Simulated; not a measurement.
# C_S in MgSc2S4 (Fd-3m), charge −2

Aim: the structure, spin and electronic states of C_S in MgSc2S4 (Fd-3m) with charge −2. The model is a cell of 56 host atoms with 1 S taken out and 1 C put in.

Main program and level: unnamed code; plane-wave PAW DFT, PBEsol; relaxation and single points of a defect supercell at fixed charge in a uniform background.

## Step 1: Set-up

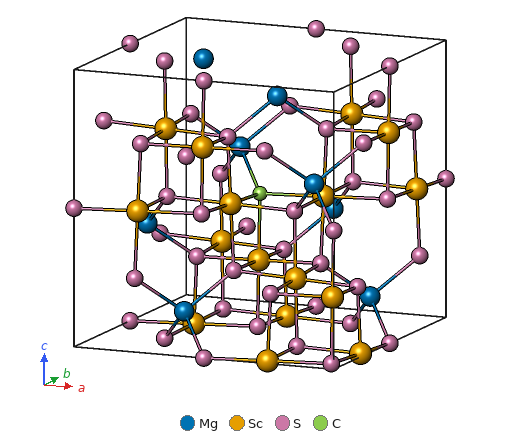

The starting structure, seen slightly off an axis (magnesium blue, scandium orange, sulfur pink, carbon green). Bonds to atoms that aren't drawn are left out. Some periodic images of atoms are drawn too.

The cell holds 56 atoms: 8 Mg, 16 Sc, 31 S and 1 C. Its edges and angles: a = 10.581 Å, b = 10.581 Å, c = 10.581 Å, α = 90.0°, β = 90.0°, γ = 90.0°. It derives from MgSc2S4 (space group Fd-3m). Nearest the centre at fractional (0.383, 0.617, 0.617): C26 at 0.00 Å, Mg6 at 2.44 Å, Sc12 at 2.56 Å, Sc13 at 2.56 Å, Sc18 at 2.56 Å, S55 at 3.50 Å, S41 at 3.50 Å, S40 at 3.50 Å. The cell carries charge −2.

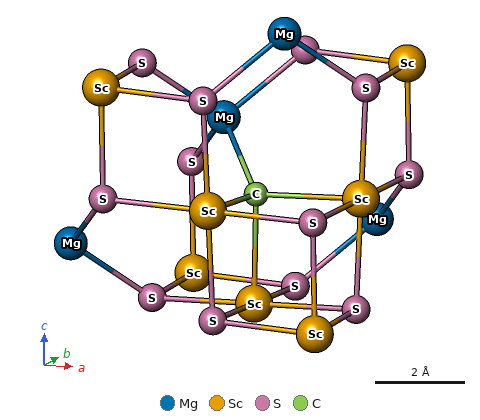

The atoms within 5 Å of the centre.

The host's dielectric constants go in as inputs: 6.61 for the electrons alone, 15.67 with the ions, from a response run on this crystal (DFPT, PBEsol) at that run's own cell.

The cell's shortest repeat is 10.6 Å.

## Step 2: Relaxing the atoms, PBEsol

Each atom starts 0.05 Å or so off its site in a random direction: a symmetric start keeps its symmetry, and would miss off-centre moves and Jahn–Teller distortions. Forces are taken at one point at (¼, ¼, ¼). The cell holds 2 electrons more than the neutral one, with a uniform background that keeps it neutral on the whole.

qm2.relax/input.yaml

```yaml
crystal:
  lattice:
    - [10.58071308, 0.0, 0.0]
    - [0.0, 10.58071308, 0.0]
    - [0.0, 0.0, 10.58071308]
  atoms:
    - { symbol: Mg, position: [0.0, 0.0, 0.0] }
    - { symbol: Mg, position: [0.0, 0.5, 0.5] }
    - { symbol: Mg, position: [0.5, 0.0, 0.5] }
    - { symbol: Mg, position: [0.5, 0.5, 0.0] }
    - { symbol: Mg, position: [0.25, 0.25, 0.25] }
    - { symbol: Mg, position: [0.25, 0.75, 0.75] }
    - { symbol: Mg, position: [0.75, 0.25, 0.75] }
    - { symbol: Mg, position: [0.75, 0.75, 0.25] }
    - { symbol: Sc, position: [0.125, 0.125, 0.625] }
    - { symbol: Sc, position: [0.125, 0.625, 0.125] }
    - { symbol: Sc, position: [0.625, 0.125, 0.125] }
    - { symbol: Sc, position: [0.625, 0.625, 0.625] }
    - { symbol: Sc, position: [0.375, 0.375, 0.625] }
    - { symbol: Sc, position: [0.375, 0.875, 0.125] }
    - { symbol: Sc, position: [0.875, 0.375, 0.125] }
    - { symbol: Sc, position: [0.875, 0.875, 0.625] }
    - { symbol: Sc, position: [0.375, 0.125, 0.875] }
    - { symbol: Sc, position: [0.375, 0.625, 0.375] }
    - { symbol: Sc, position: [0.875, 0.125, 0.375] }
    - { symbol: Sc, position: [0.875, 0.625, 0.875] }
    - { symbol: Sc, position: [0.125, 0.375, 0.875] }
    - { symbol: Sc, position: [0.125, 0.875, 0.375] }
    - { symbol: Sc, position: [0.625, 0.375, 0.375] }
    - { symbol: Sc, position: [0.625, 0.875, 0.875] }
    - { symbol: S, position: [0.38308278, 0.11691722, 0.11691722] }
    - { symbol: C, position: [0.38308278, 0.61691722, 0.61691722] }
    - { symbol: S, position: [0.88308278, 0.11691722, 0.61691722] }
    - { symbol: S, position: [0.88308278, 0.61691722, 0.11691722] }
    - { symbol: S, position: [0.36691722, 0.36691722, 0.86691722] }
    - { symbol: S, position: [0.36691722, 0.86691722, 0.36691722] }
    - { symbol: S, position: [0.86691722, 0.36691722, 0.36691722] }
    - { symbol: S, position: [0.86691722, 0.86691722, 0.86691722] }
    - { symbol: S, position: [0.36691722, 0.13308278, 0.63308278] }
    - { symbol: S, position: [0.36691722, 0.63308278, 0.13308278] }
    - { symbol: S, position: [0.86691722, 0.13308278, 0.13308278] }
    - { symbol: S, position: [0.86691722, 0.63308278, 0.63308278] }
    - { symbol: S, position: [0.11691722, 0.11691722, 0.38308278] }
    - { symbol: S, position: [0.11691722, 0.61691722, 0.88308278] }
    - { symbol: S, position: [0.61691722, 0.11691722, 0.88308278] }
    - { symbol: S, position: [0.61691722, 0.61691722, 0.38308278] }
    - { symbol: S, position: [0.38308278, 0.38308278, 0.38308278] }
    - { symbol: S, position: [0.38308278, 0.88308278, 0.88308278] }
    - { symbol: S, position: [0.88308278, 0.38308278, 0.88308278] }
    - { symbol: S, position: [0.88308278, 0.88308278, 0.38308278] }
    - { symbol: S, position: [0.13308278, 0.36691722, 0.63308278] }
    - { symbol: S, position: [0.13308278, 0.86691722, 0.13308278] }
    - { symbol: S, position: [0.63308278, 0.36691722, 0.13308278] }
    - { symbol: S, position: [0.63308278, 0.86691722, 0.63308278] }
    - { symbol: S, position: [0.13308278, 0.13308278, 0.86691722] }
    - { symbol: S, position: [0.13308278, 0.63308278, 0.36691722] }
    - { symbol: S, position: [0.63308278, 0.13308278, 0.36691722] }
    - { symbol: S, position: [0.63308278, 0.63308278, 0.86691722] }
    - { symbol: S, position: [0.11691722, 0.38308278, 0.11691722] }
    - { symbol: S, position: [0.11691722, 0.88308278, 0.61691722] }
    - { symbol: S, position: [0.61691722, 0.38308278, 0.61691722] }
    - { symbol: S, position: [0.61691722, 0.88308278, 0.11691722] }
  host:
    repeats: [1, 1, 1]
    atoms:
      - { symbol: Mg, position: [0.0, 0.0, 0.0] }
      - { symbol: Mg, position: [0.0, 0.5, 0.5] }
      # ... 54 more atoms of the perfect host
total_charge: -2
basis:
  ecutwfc: 420
  xc_grid: 2
hamiltonian:
  xc: pbesol
kpoints:
  mp_grid: { grid: [1, 1, 1], shift: [0.25, 0.25, 0.25] }
scf:
  occupations: { method: fixed }
  max_iter: 60
output:
  forces: true
  charged_corrections:
    epsilon: 6.61
    static_epsilon: 15.67
    defect_position: [0.383083, 0.616917, 0.616917]
relax:
  f_tol: 0.02
  max_steps: 80
  random_displacement: { amplitude: 0.05, seed: 5921 }
checkpoint:
  write: "../qm2.relax.run"
  compress: false
  write_wavefunctions: true
  write_every: 100000
```

On the command line:

```console
$ dft run input.yaml --threads 4 --pin off --max-ram 7536MiB --backend cpu --events-out ev --progress --plain --runs-dir out
```

Numbers of over 12 decimals in the logs are rounded to 6 here.

The program printed:

```text
[... repeated set-up lines and file paths are left out, and long positions are rounded to six places ...]
Engine: dft, x86_64-unknown-linux-gnu
Pseudopotentials: kind: paw
Pseudopotential: Mg, paw, valence charge 10, recommended cutoff 420 eV (normal), Mg.paw
Pseudopotential: Sc, paw, valence charge 11, recommended cutoff 420 eV (normal), Sc.paw
Pseudopotential: S, paw, valence charge 6, recommended cutoff 420 eV (normal), S.paw
Pseudopotential: C, paw, valence charge 4, recommended cutoff 420 eV (normal), C.paw
Functional definition: PBEsol
  exchange = pbesol_x
  correlation = pbesol_c
Crystal: 56 atoms, lattice volume = 1184.527 Å³
Basis set: ecut = 420 eV, 23031 PW (Γ), exchange–correlation on 144×144×144 points (8 copies of the dense FFT grid, shifted against one another)
Bands: 280, of which v1, the nominal top of the filled ones, is band 224 counted from 1 (223 counted from 0)
Symmetry: 1 space group operations
k-points: 1
Non-local potential: Mg, projectors of the file, l = 0: 3, l = 1: 2, l = 2: 1
Non-local potential: Sc, projectors of the file, l = 0: 3, l = 1: 2, l = 2: 3, l = 3: 1
Non-local potential: S, projectors of the file, l = 0: 2, l = 1: 2, l = 2: 2
Non-local potential: C, projectors of the file, l = 0: 2, l = 1: 2, l = 2: 1
PAW form: soft (Blöchl's): semilocal exchange-correlation on the pseudo side does not see the compensation charge
PAW frozen core: Mg, regenerated for the run's functional, and the local potential with it (the file was generated under x = pbe(κ = 0.804, μ = 0.219515), c = pbe(β = 0.066725))
PAW frozen core: Sc, regenerated for the run's functional, and the local potential with it (the file was generated under x = pbe(κ = 0.804, μ = 0.219515), c = pbe(β = 0.066725))
PAW frozen core: S, regenerated for the run's functional, and the local potential with it (the file was generated under x = pbe(κ = 0.804, μ = 0.219515), c = pbe(β = 0.066725))
PAW frozen core: C, regenerated for the run's functional, and the local potential with it (the file was generated under x = pbe(κ = 0.804, μ = 0.219515), c = pbe(β = 0.066725))
PAW one-centre angular grid: Mg, 110 points (default); XC on 64 Gauss nodes
PAW one-centre angular grid: Sc, 590 points (default); XC on 64 Gauss nodes
PAW one-centre angular grid: S, 110 points (default); XC on 64 Gauss nodes
PAW one-centre angular grid: C, 110 points (default); XC on 64 Gauss nodes
Initial density: superposition of atomic densities (neutral atoms scaled as one to the charged cell's electrons: chi_scale 0, normalization atom), corrected by the library's trained network
Initial wavefunctions: pseudopotential atomic-orbital guess
Functional: x = pbesol(κ = 0.804, μ = 0.123457), c = pbesol(β = 0.046)
SCF iter   1: F=—  HF=-76837.961572 eV  |F-HF|=—  |Δ(HF+E_count)|=         —  Δρ=1.47e-2  dr2=8.78e0  ethr=1.77e-3  ⟨swp⟩=4.0  Hψ=874  notcnv=0  defer=53
preconditioner: auto → Resta (q_TF=auto, 2.320 Å⁻¹)  ε∞=6.0  [insulator: Δε(μ)=1.148 eV  Ē_g=7.698 eV  n_scr=250 (ndim 8)  ℏωp=17.3 eV  f_vac=0.022  ε∞_Penn≈6.0]
SCF iter   2: F=—  HF=-76837.214414 eV  |F-HF|=—  |Δ(HF+E_count)|=   7.47e-1  Δρ=2.26e-2  dr2=2.35e1  ethr=1.77e-3  ⟨swp⟩=3.0  Hψ=408  notcnv=0  defer=53  recentre
SCF iter   3: F=—  HF=-76837.208370 eV  |F-HF|=—  |Δ(HF+E_count)|=   6.04e-3  Δρ=9.33e-3  dr2=4.47e0  ethr=1.77e-3  ⟨swp⟩=2.0  Hψ=402  notcnv=0  defer=50
SCF iter   4: F=—  HF=-76836.692532 eV  |F-HF|=—  |Δ(HF+E_count)|=   5.16e-1  Δρ=3.97e-3  dr2=8.89e-1  ethr=9.98e-4  ⟨swp⟩=2.0  Hψ=305  notcnv=0  defer=53
SCF iter   5: F=—  HF=-76836.733567 eV  |F-HF|=—  |Δ(HF+E_count)|=   4.10e-2  Δρ=1.63e-2  dr2=1.51e1  ethr=1.98e-4  ⟨swp⟩=3.0  Hψ=400  notcnv=0  defer=54  recentre
SCF iter   6: F=—  HF=-76836.566470 eV  |F-HF|=—  |Δ(HF+E_count)|=   1.67e-1  Δρ=1.58e-3  dr2=4.88e-2  ethr=1.98e-4  ⟨swp⟩=3.0  Hψ=332  notcnv=0  defer=54
SCF iter   7: F=—  HF=-76836.569067 eV  |F-HF|=—  |Δ(HF+E_count)|=   2.60e-3  Δρ=1.51e-3  dr2=1.17e-1  ethr=1.09e-5  ⟨swp⟩=2.0  Hψ=433  notcnv=0  defer=54
SCF iter   8: F=—  HF=-76836.563512 eV  |F-HF|=—  |Δ(HF+E_count)|=   5.56e-3  Δρ=9.89e-4  dr2=5.01e-2  ethr=1.09e-5  ⟨swp⟩=2.0  Hψ=235  notcnv=0  defer=54
SCF iter   9: F=—  HF=-76836.560074 eV  |F-HF|=—  |Δ(HF+E_count)|=   3.44e-3  Δρ=3.89e-4  dr2=6.21e-3  ethr=1.09e-5  ⟨swp⟩=3.0  Hψ=237  notcnv=0  defer=54
SCF iter  10: F=—  HF=-76836.560643 eV  |F-HF|=—  |Δ(HF+E_count)|=   5.69e-4  Δρ=2.68e-4  dr2=3.65e-3  ethr=1.39e-6  ⟨swp⟩=1.0  Hψ=280  notcnv=0  defer=54
SCF iter  11: F=—  HF=-76836.560458 eV  |F-HF|=—  |Δ(HF+E_count)|=   1.85e-4  Δρ=1.52e-4  dr2=1.07e-3  ethr=8.16e-7  ⟨swp⟩=2.0  Hψ=233  notcnv=0  defer=54
SCF iter  12: F=—  HF=-76836.560384 eV  |F-HF|=—  |Δ(HF+E_count)|=   7.36e-5  Δρ=8.90e-5  dr2=3.99e-4  ethr=2.40e-7  ⟨swp⟩=2.0  Hψ=233  notcnv=0  defer=54
SCF iter  13: F=—  HF=-76836.560358 eV  |F-HF|=—  |Δ(HF+E_count)|=   2.62e-5  Δρ=2.15e-5  dr2=1.72e-5  ethr=8.91e-8  ⟨swp⟩=2.0  Hψ=327  notcnv=0  defer=54
SCF iter  14: F=-76836.560357 eV  HF=-76836.560358 eV  |F-HF|=9.84e-8  |Δ(HF+E_count)|=   2.63e-7  Δρ=5.58e-6  dr2=7.29e-7  ethr=2.23e-9  ⟨swp⟩=4.0  Hψ=687  notcnv=0
SCF 1 converged in 14 iterations: F = -76836.560357 eV  dr2 = 7.29e-7
  greatest PAW one-centre occupation: 1.000 electrons in one spin orbital (limit 2), on the Mg atom at site 1 (counted from 0), in its partial waves of l = 0
relax step   1: F+E_penalty+E_count = -76836.56035742 eV  Δ(F+E_penalty+E_count) = +0.000e0 eV  max|allowed force component| = 2.721e0 eV/Å  Δτ_max = 0.0000 Å  (14 SCF iters, dr2 threshold 1.00e-5 eV, accepted)
[... the SCF cycles and remarks between the steps are left out from here to the last step ...]
relax step   2: F+E_penalty+E_count = -76838.81073317 eV  Δ(F+E_penalty+E_count) = -2.250e0 eV  max|allowed force component| = 2.023e0 eV/Å  Δτ_max = 0.1937 Å  (7 SCF iters, dr2 threshold 1.00e-4 eV, accepted)
relax step   3: F+E_penalty+E_count = -76839.80980311 eV  Δ(F+E_penalty+E_count) = -9.991e-1 eV  max|allowed force component| = 5.458e-1 eV/Å  Δτ_max = 0.1950 Å  (6 SCF iters, dr2 threshold 1.00e-4 eV, accepted)
relax step   4: F+E_penalty+E_count = -76839.95976760 eV  Δ(F+E_penalty+E_count) = -1.500e-1 eV  max|allowed force component| = 6.019e-1 eV/Å  Δτ_max = 0.1169 Å  (6 SCF iters, dr2 threshold 2.17e-5 eV, accepted)
relax step   5: F+E_penalty+E_count = -76840.03360973 eV  Δ(F+E_penalty+E_count) = -7.384e-2 eV  max|allowed force component| = 1.123e-1 eV/Å  Δτ_max = 0.1040 Å  (5 SCF iters, dr2 threshold 2.64e-5 eV, accepted)
relax step   6: F+E_penalty+E_count = -76840.03697674 eV  Δ(F+E_penalty+E_count) = -3.367e-3 eV  max|allowed force component| = 1.156e-1 eV/Å  Δτ_max = 0.0493 Å  (7 SCF iters, dr2 threshold 7.88e-7 eV, accepted)
relax step   7: F+E_penalty+E_count = -76840.04158080 eV  Δ(F+E_penalty+E_count) = -4.604e-3 eV  max|allowed force component| = 9.444e-3 eV/Å  Δτ_max = 0.0433 Å  (7 SCF iters, dr2 threshold 8.35e-7 eV, accepted)
iter 1 solved again at ethr=3.48e-11 eV; its pass at ethr=3.10e-3 eV (dr2=1.56e-7 eV) is discarded
SCF iter   1: F=—  HF=-76840.042619 eV  |F-HF|=—  |Δ(HF+E_count)|=         —  Δρ=3.19e-6  dr2=1.58e-7  ethr=3.48e-11  ⟨swp⟩=1.0  Hψ=681  notcnv=0  defer=50
SCF iter   2: F=—  HF=-76840.041581 eV  |F-HF|=—  |Δ(HF+E_count)|=   1.04e-3  Δρ=1.41e-6  dr2=3.33e-8  ethr=2.23e-11  ⟨swp⟩=3.0  Hψ=956  notcnv=0
SCF iter   3: F=-76840.041581 eV  HF=-76840.041581 eV  |F-HF|=7.00e-9  |Δ(HF+E_count)|=   7.12e-9  Δρ=8.37e-7  dr2=1.33e-8  ethr=7.44e-12  ⟨swp⟩=2.0  Hψ=738  notcnv=0
SCF 8 converged in 3 iterations: F = -76840.041581 eV  dr2 = 1.33e-8
relax step   8: F+E_penalty+E_count = -76840.04158087 eV  Δ(F+E_penalty+E_count) = -7.360e-8 eV  max|allowed force component| = 9.455e-3 eV/Å  Δτ_max = 0.0000 Å  (3 SCF iters, accepted)
NSCF: frozen V_eff on 1 k-points
the band table was solved once a step of the walk had ended and its energy, with any forces and stress, was formed, with the checks that follow a solve (1171 applications of the Hamiltonian). They found nothing against the state; [...]
SCF converged after 3 iterations
Free energy (F): -76840.041581 eV
Harris-Foulkes:  -76840.041581 eV  (|F-HF|=7.00e-9)
Internal energy: -76840.041581 eV  (E = F + TS)
E sigma→0 (E₀):  -76840.041581 eV
Fermi energy:    6.258650 eV
--- Per-component energies (eV) ---
  E_band       = -5827.229498
  E_kinetic    = 8241.863642
  E_local      = -33590.987080  (includes V_loc(G=0)·N_el)
  E_nonlocal   = 2980.936780
  E_hartree    = 11970.318412
  E_xc         = -4963.533377
  E_vxc        = -5191.774043  (∫ρ·V_xc dr)
  E_paw        = -35354.402575  (= ΣΔE_a)
  E_vpaw       = -2207.906613  (= ΣTr[D̂ρ^β])
  E_aug_tail   = 0.000195  (compensation charges beyond the density's cutoff)
  E_ewald      = -26128.714406
  E_core_change = 4.476828  (= ΣΔE_core)
  E_smearing   = -0.000000  (= −TS)
  E_closure    = -0.000000  (closes the sum)
  E_deformation_potential = -26.818221  (in the stress; not in F)
  Σ components = -76840.041581   (vs F -76840.041581, Δ=0.00e0)
--- Forces (eV/Å), atoms counted from 1 ---
  atom   1  Mg     0.00281102     0.00181996    -0.00279329
  atom   2  Mg     0.00027199    -0.00332240    -0.00099174
  [... 3 atoms left out ...]
  atom   6  Mg    -0.00422043     0.00131897     0.00134370
  [... 5 atoms left out ...]
  atom  12  Sc     0.00145603     0.00241747     0.00627914
  atom  13  Sc    -0.00474213     0.00909834     0.00513389
  [... 4 atoms left out ...]
  atom  18  Sc    -0.00538896     0.00238274    -0.00190410
  [... 7 atoms left out ...]
  atom  26  C      0.00239606    -0.00270279    -0.00467845
  [... 13 atoms left out ...]
  atom  40  S      0.00499126     0.00260483    -0.00574902
  atom  41  S      0.00700094    -0.00349024    -0.00050611
  [... 3 atoms left out ...]
  atom  45  S     -0.00008281    -0.00429723    -0.00416707
  [... 4 atoms left out ...]
  atom  50  S     -0.00327659     0.00317672     0.00477811
  [... 4 atoms left out ...]
  atom  55  S      0.00051299    -0.00413050    -0.00871704
  [... 1 atom left out ...]
  max |Σ_I F_I| component: 5.79e-6 eV/Å
--- Charged-cell corrections in eV (Makov–Payne, q = -2.000 e, ε = 15.670) ---
  F (periodic)     = -76840.041581  (uncorrected; the corrections below are reported, never added to it)
  E_corr1          = +0.492836  (monopole, q²α_M/2εL)
  F Makov-Payne    = -76839.548745  (F + E_corr1; no measured alignment; for a localised charge, not one spread in a band: unchecked)
  no potential alignment in this run, which stands beside a crystal: run the host's input off dft write-host-input, and read the two finished runs by dft place-levels (neither reads a slab, a wire or a sheet, whose cell leaves a vacuum)
--- Band table (eV) ---
  k-point 0: bands = ["-68.7399", "-68.6666", "-68.6653", "-68.6623", [... 272 left out ...] "10.0325", "10.0461", "10.0920", "10.1237"]
--- Relaxed structure (8 steps of the walk, 8 accepted, 0 SCFs on fresh bases) ---
  F+E_penalty+E_count = -76840.04158087 eV   max|allowed force component| = 9.455e-3 eV/Å
  atoms:
    - { symbol: Mg, position: [0.000313, -0.000597, -0.000596] }
    - { symbol: Mg, position: [-0.002714, 0.503450, 0.503393] }
    [... 3 atoms left out ...]
    - { symbol: Mg, position: [0.279745, 0.719877, 0.720158] }
    [... 5 atoms left out ...]
    - { symbol: Sc, position: [0.593786, 0.626172, 0.626219] }
    - { symbol: Sc, position: [0.373364, 0.406247, 0.626403] }
    [... 4 atoms left out ...]
    - { symbol: Sc, position: [0.373348, 0.626377, 0.406493] }
    [... 7 atoms left out ...]
    - { symbol: C, position: [0.396892, 0.602985, 0.603150] }
    [... 13 atoms left out ...]
    - { symbol: S, position: [0.616286, 0.618468, 0.383042] }
    - { symbol: S, position: [0.381477, 0.383334, 0.383315] }
    [... 3 atoms left out ...]
    - { symbol: S, position: [0.128612, 0.366876, 0.634080] }
    [... 4 atoms left out ...]
    - { symbol: S, position: [0.128680, 0.634047, 0.366816] }
    [... 4 atoms left out ...]
    - { symbol: S, position: [0.616361, 0.382978, 0.618639] }
    [... 1 atom left out ...]
```

Wall time 75 s (4 threads of Intel Xeon 6975P-C (Granite Rapids), shared host); peak memory 2.1 GiB; 4.5 min of CPU time.

Relaxation path:

```
step  energy less that of the first step (eV)  largest force component (eV/Å)
   1                                   0.0000                          2.7206
   2                                  -2.2504                          2.0228
   3                                  -3.2494                          0.5458
   4                                  -3.3994                          0.6019
   5                                  -3.4733                          0.1123
   6                                  -3.4766                          0.1156
   7                                  -3.4812                          0.0094
   8                                  -3.4812                          0.0095
```

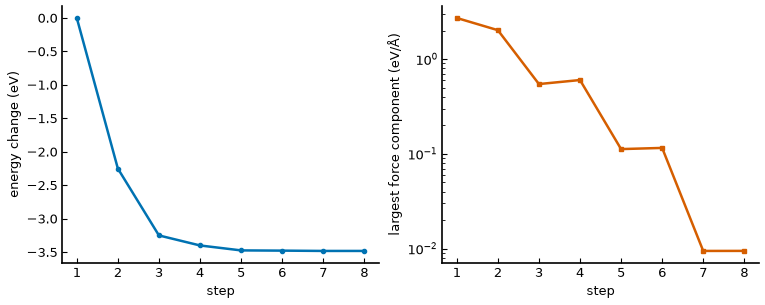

Energy and largest force along the relaxation.

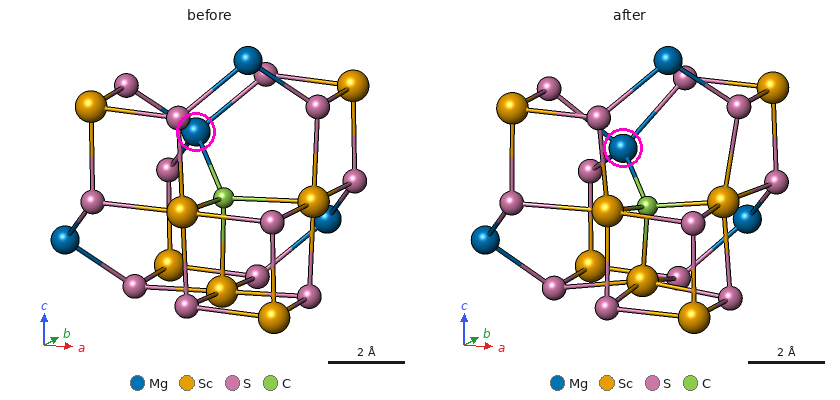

Before and after: the atoms that start within 5 Å of the centre. Mg6, which moves most, is ringed if it is among them.

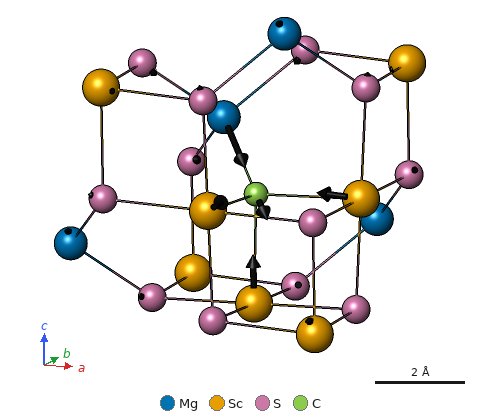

Displacements in the relaxation from the typed sites near the centre, exaggerated, the mean shift taken out; the longest in the cell stands for 0.55 Å.

The atoms that moved most (Å, from the sites as typed, ahead of the random displacement, the mean shift of all atoms taken out):

| atom | dx | dy | dz | length |
| --- | --- | --- | --- | --- |
| Mg6 | 0.318 | -0.319 | -0.317 | 0.551 |
| Sc18 | -0.014 | 0.014 | 0.332 | 0.333 |
| Sc13 | -0.014 | 0.330 | 0.014 | 0.331 |
| Sc12 | -0.327 | 0.012 | 0.012 | 0.327 |
| C26 | 0.149 | -0.148 | -0.146 | 0.256 |
| S33 | 0.002 | 0.077 | -0.004 | 0.077 |
| S54 | 0.051 | -0.051 | 0.023 | 0.076 |
| S34 | 0.002 | -0.005 | 0.075 | 0.076 |

The largest force component ends at 0.0095 eV/Å, within the tolerance of 0.02 eV/Å. The energy fell by 3.48 eV, counted from the randomly displaced start.

Neighbours of C26 at the end:

```
atom  distance (Å)
Sc18         2.110
Sc13         2.111
Sc12         2.112
 Mg6         2.144
 S55         3.292
 S41         3.292
 S40         3.292
 S52         3.793
 S48         3.794
 S45         3.795
 S29         3.797
 S50         3.797
 S30         3.799
```

(Part 1 of 2 ends here.)

[Logs are printed without paths, hosts, clocks, repeated set-up lines and the standing remarks that a program may print on its own settings, such as how far it seeks lower states.]

[Hosts, paths, dates, database ids (printed as entryN), source tags and the programs' standing remarks are cut or masked in the printed files.]

[A defect's name tells the site on which it was built; relaxed atoms can leave that site.]

[For some hosts the program warned that the k-mesh of the response run may be too coarse for force constants and the static dielectric constant; such warnings are not shown here.]
